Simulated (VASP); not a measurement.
## RbCl: NMR shieldings

What are the shielding tensors of RbCl? The cell is of the CsCl type, one of the forms listed for this formula. The start is a cell from a database of measured crystal structures.

Method: LDA; plane waves and PAW (Rb_sv, Cl), in the first sound run; inputs show where later runs differ, in VASP 6.6.1.

### 1. The starting structure

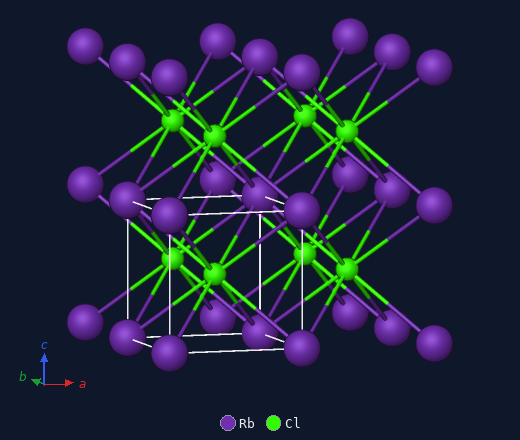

The cell as given, slightly off an axis (rubidium purple, chlorine green). 2×2×2 cells are drawn. Some periodic images of atoms are drawn too.

Structure file:

```
Rb Cl
1.0
     3.74000    0.00000    0.00000
     0.00000    3.74000    0.00000
     0.00000    0.00000    3.74000
Rb Cl
1 1
Direct
  0.00000 0.00000 0.00000
  0.50000 0.50000 0.50000
```

### 2. Ground state

Linear response needs an insulator, so the gap is checked first.

INCAR

```
SYSTEM = RbCl
PREC = Accurate
ENCUT = 400
EDIFF = 1E-07
NELM = 100
ISMEAR = 0
SIGMA = 0.01
LREAL = .FALSE.
ALGO = Normal
GGA = CA
NBANDS = 14
LORBIT = 11
LWAVE = .FALSE.
LCHARG = .FALSE.
KPAR = 4
```

POSCAR

```
RbCl
1.0
    3.7400000000      0.0000000000      0.0000000000
    0.0000000000      3.7400000000      0.0000000000
    0.0000000000      0.0000000000      3.7400000000
Rb Cl
1 1
Direct
    0.0000000000      0.0000000000      0.0000000000
    0.5000000000      0.5000000000      0.5000000000
```

KPOINTS

```
Automatic mesh
0
Gamma
5 5 5
0 0 0
```

The projector-augmented-wave data sets are Rb_sv and Cl (PBE family, release 64).

Started as:

```bash
$ mpirun -np 4 vasp_std
```

Output:

```text
[banner, memory and clock lines left out]
running    4 mpi-ranks, on    1 nodes
 distrk:  each k-point on    1 cores,    4 groups
 distr:  one band on    1 cores,    1 groups

 POSCAR found type information on POSCAR RbCl
 POSCAR found :  2 types and       2 ions
|                                                                             |
|               ----> ADVICE to this user running VASP <----                  |
|                                                                             |
|     You enforced a specific xc type in the INCAR file but a different       |
|     [... a line on the potential file left out ...]
|     I HOPE YOU KNOW WHAT YOU ARE DOING!                                     |
|                                                                             |

 LDA part: xc-table for (Slater(with rela. corr.)+CA(PZ))
 , standard interpolation
 POSCAR, INCAR and KPOINTS ok, starting setup
 FFT: planning ... GRIDC
 FFT: planning ... GRID_SOFT
 FFT: planning ... GRID
 WAVECAR not read
 entering main loop
       N       E                     dE             d eps       ncg     rms          rms(c)
DAV:   1     0.628874753680E+02    0.62887E+02   -0.61637E+03   280   0.835E+02
DAV:   2    -0.433989943507E+01   -0.67227E+02   -0.64074E+02   416   0.170E+02
DAV:   3    -0.755870609117E+01   -0.32188E+01   -0.32120E+01   354   0.368E+01
DAV:   4    -0.762282758961E+01   -0.64121E-01   -0.64116E-01   394   0.557E+00
DAV:   5    -0.762350921678E+01   -0.68163E-03   -0.68162E-03   368   0.481E-01    0.358E+00
DAV:   6    -0.736367143493E+01    0.25984E+00   -0.27873E-01   328   0.353E+00    0.261E+00
DAV:   7    -0.732702810249E+01    0.36643E-01   -0.77872E-02   358   0.194E+00    0.138E+00
DAV:   8    -0.732321838741E+01    0.38097E-02   -0.12220E-02   364   0.686E-01    0.124E-01
DAV:   9    -0.732302599446E+01    0.19239E-03   -0.61485E-04   352   0.164E-01    0.691E-02
DAV:  10    -0.732303142712E+01   -0.54327E-05   -0.12222E-04   376   0.716E-02    0.172E-02
DAV:  11    -0.732303266184E+01   -0.12347E-05   -0.24773E-06   334   0.110E-02    0.695E-03
DAV:  12    -0.732303262529E+01    0.36550E-07   -0.96695E-07   334   0.777E-03
   1 F= -.73230326E+01 E0= -.73230326E+01  d E =-.280108E-68
```

Wall time 2.6 s (4 MPI ranks of AMD EPYC 7R43, shared host); peak memory 0.35 GiB; 8 s of CPU time.

Lines that name or quote the potential files are left out of all logs, and their timing lines are given in words.

From OUTCAR (step 2):

```text
ion  position               nearest neighbor table
   1  0.000  0.000  0.000-   2 3.24   2 3.24   2 3.24   2 3.24   2 3.24   2 3.24   2 3.24   2 3.24

  LATTYP: Found a simple cubic cell.
 ALAT       =     3.7400000000

 Subroutine GETGRP returns: Found 48 space group operations
 (whereof 48 operations were pure point group operations)

The static configuration has the point symmetry O_h .

 Found     10 irreducible k-points:

   k-points           NKPTS =     10   k-points in BZ     NKDIM =     10   number of bands    NBANDS=     14

   dimension x,y,z NGX =    24 NGY =   24 NGZ =   24
   dimension x,y,z NGXF=    48 NGYF=   48 NGZF=   48

   ENCUT  =  400.0 eV  29.40 Ry    5.42 a.u.   6.10  6.10  6.10*2*pi/ulx,y,z

   NELECT =      16.0000    total number of electrons

 k-points in reciprocal lattice and weights: Automatic mesh
   0.00000000  0.00000000  0.00000000       0.008
   0.20000000  0.00000000  0.00000000       0.048
   0.40000000  0.00000000  0.00000000       0.048
   0.20000000  0.20000000  0.00000000       0.096
   0.40000000  0.20000000  0.00000000       0.192
   0.40000000  0.40000000  0.00000000       0.096
   0.20000000  0.20000000  0.20000000       0.064
   0.40000000  0.20000000  0.20000000       0.192
   0.40000000  0.40000000  0.20000000       0.192
   0.40000000  0.40000000  0.40000000       0.064

 average (electrostatic) potential at core
       1 -36.3621       2 -93.0196

 E-fermi :  -0.1196

 k-point     1 :       0.0000    0.0000    0.0000
  band No.  band energies     occupation
    ...
      4      -8.3013      2.00000
      5      -8.3013      2.00000
      6      -0.2486      2.00000
      7      -0.2486      2.00000
      8      -0.2486      2.00000
      9       5.1322      0.00000
     10       5.5565      0.00000
     11       5.5565      0.00000
     12      11.1655      0.00000
     13      11.1655      0.00000
    ...

 k-point     2 :       0.2000    0.0000    0.0000
  band No.  band energies     occupation
    ...
      4      -8.2571      2.00000
      5      -8.2571      2.00000
      6      -1.0450      2.00000
      7      -0.3271      2.00000
      8      -0.3271      2.00000
      9       5.9222      0.00000
     10       6.1869      0.00000
     11       6.6645      0.00000
     12      10.9353      0.00000
     13      10.9353      0.00000
    ...

 k-point     3 :       0.4000    0.0000    0.0000
  band No.  band energies     occupation
    ...
      4      -8.1833      2.00000
      5      -8.1833      2.00000
      6      -2.0283      2.00000
      7      -0.4608      2.00000
      8      -0.4608      2.00000
      9       6.8603      0.00000
     10       8.0882      0.00000
     11       8.5319      0.00000
     12       9.8962      0.00000
     13      10.9237      0.00000
    ...

  Total        0.3908609      0.3908609      0.3908609      0.0000000      0.0000000      0.0000000
  in kB       11.9706586     11.9706586     11.9706586      0.0000000      0.0000000      0.0000000
  external PRESSURE =      11.9706586 kB  Pullay stress =       0.0000000 kB

  energy-cutoff  :      400.00
  volume of cell :       52.31
      direct lattice vectors                 reciprocal lattice vectors
     3.740000000  0.000000000  0.000000000     0.267379679  0.000000000  0.000000000
     0.000000000  3.740000000  0.000000000     0.000000000  0.267379679  0.000000000
     0.000000000  0.000000000  3.740000000     0.000000000  0.000000000  0.267379679

 POSITION                                       TOTAL-FORCE (eV/Angst)
 -----------------------------------------------------------------------------------
      0.00000      0.00000      0.00000         0.000000      0.000000      0.000000
      1.87000      1.87000      1.87000         0.000000      0.000000      0.000000
 -----------------------------------------------------------------------------------
    total drift:                                0.000000      0.000000     -0.000000

  FREE ENERGIE OF THE ION-ELECTRON SYSTEM (eV)
  ---------------------------------------------------
  free  energy   TOTEN  =        -7.3230326253 eV

  energy  without entropy=       -7.3230326253  energy(sigma->0) =       -7.32303263

 total charge
# of ion       s       p       d       tot
------------------------------------------
    1        1.938   5.359   0.036   7.334
    2        1.574   3.519   0.000   5.093
--------------------------------------------------
tot          3.513   8.878   0.036  12.427

[... 3 further parts left out ...]
```

The gap is read on the k-mesh alone, so it is an upper bound where the band edges lie off the mesh. The PAW data sets were made with PBE, though LDA sets exist; this is a small mismatch.

A gap read on the k-mesh alone can miss the band edges.

Numbers from this step:

| Item | Value |
| --- | --- |
| free energy (TOTEN) | -7.323 eV |
| Fermi energy | -0.1196 eV |
| pressure | 1.197 GPa |
| gap on the k-mesh | 5.374 eV |
| least direct gap on the k-mesh | 5.381 eV |

The cell has a gap of 5.37 eV on this mesh. Spin-orbit coupling is left out, which can shift or reorder these edges.

(Part 1 of 2 ends here.)

[Lines on the potential files, build, host, timing and source positions are cut from VASP's logs without a mark.]

[Logs are printed without paths, hosts, clocks, repeated set-up lines and the standing remarks that a program may print on its own settings, such as how far it seeks lower states.]

[Hosts, paths, dates, database ids (printed as entryN), source tags and the programs' standing remarks are cut or masked in the printed files.]
